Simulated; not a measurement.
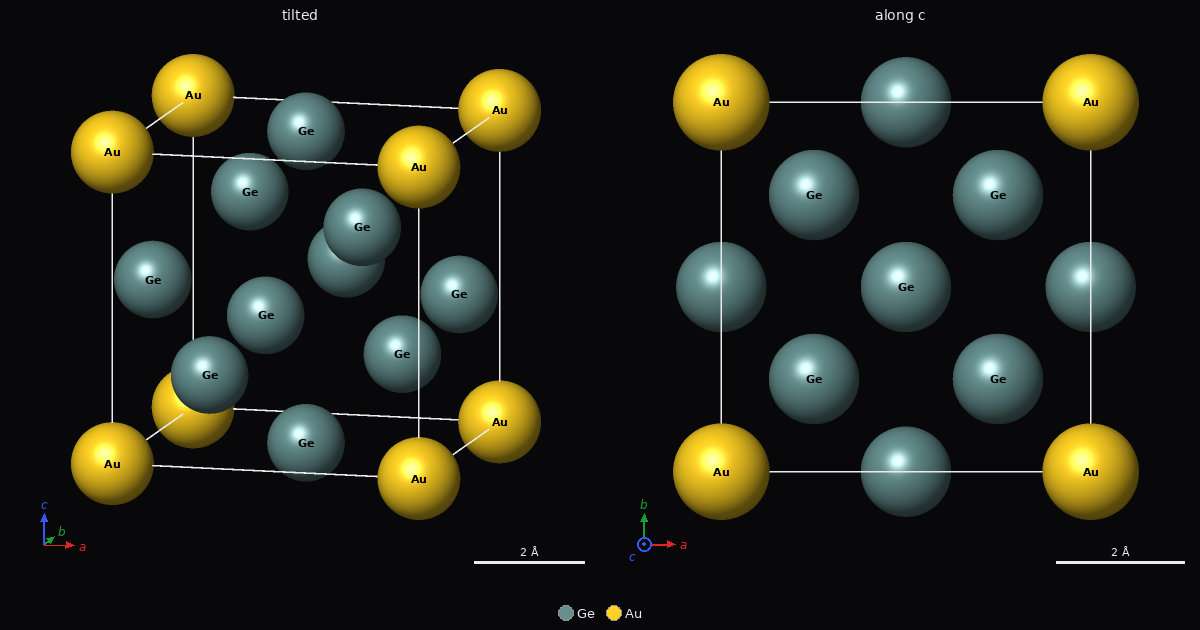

The image is a spheres-only drawing of a crystal, viewed slightly off an axis and along the c axis. The wireframe shows the conventional unit cell. Cell: a = 5.80 Å, b = 5.80 Å, c = 5.80 Å, α = 90.00°, β = 90.00°, γ = 90.00°.

Its origin is a structure type filled with these elements by a generator (whether the compound takes this form wasn't checked). Earlier steps of the study may have refined or changed the cell and positions. It was run through an electronic-structure code as a DFT input.

Explain the picture.

It has the composition Ge7Au. The lattice is primitive cubic and the space group P-43m (No. 215). Counting shared atoms by their share gives 7 Ge, 1 Au, or 8 atoms. The coordination shell of Au holds four Ge in a tetrahedral arrangement at about 2.5 Å. Ge takes two kinds of site: 4e with three Ge and one Au in a tetrahedral arrangement (about 2.5 Å to Ge, 2.5 Å to Au); 3c with four Ge in a tetrahedral arrangement at about 2.5 Å.

Run with DFT PBE, scalar-relativistic, plane waves, PAW and these settings: a cutoff energy of 420 eV, Brillouin-zone sampling on an 8×8×8 mesh, Gaussian smearing of 0.1 eV, no spin polarisation.

What is the band gap, if any?

A metal: bands cross the Fermi level.

How are the electrons shared out in a Bader analysis?

Ge 0.00 to +0.15 e; Au -0.59 e.

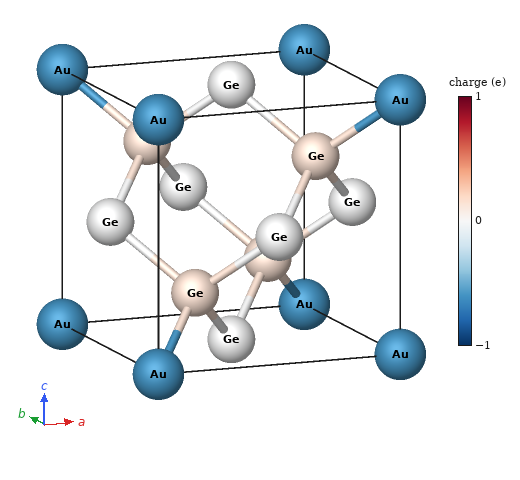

The atoms coloured by those charges. The run's cell of 8 atoms is drawn.

Is this the optimised geometry for these settings?

Yes. All forces vanish to within 0.01 eV/Å. The pressure is 0.0 GPa, close to zero.

Cost: the PBE single point behind this (8 atoms in its input) took 6.3 min (wall time) on one thread of Intel Xeon Platinum 8259CL (Skylake/Cascade Lake), with a peak memory of 1.1 GiB. Command: `dft run input.yaml --threads 1 --pin off --max-ram 2048MiB --backend cpu --events-out ev --progress --plain --runs-dir out`. The host was shared with other jobs. The program was a development build.
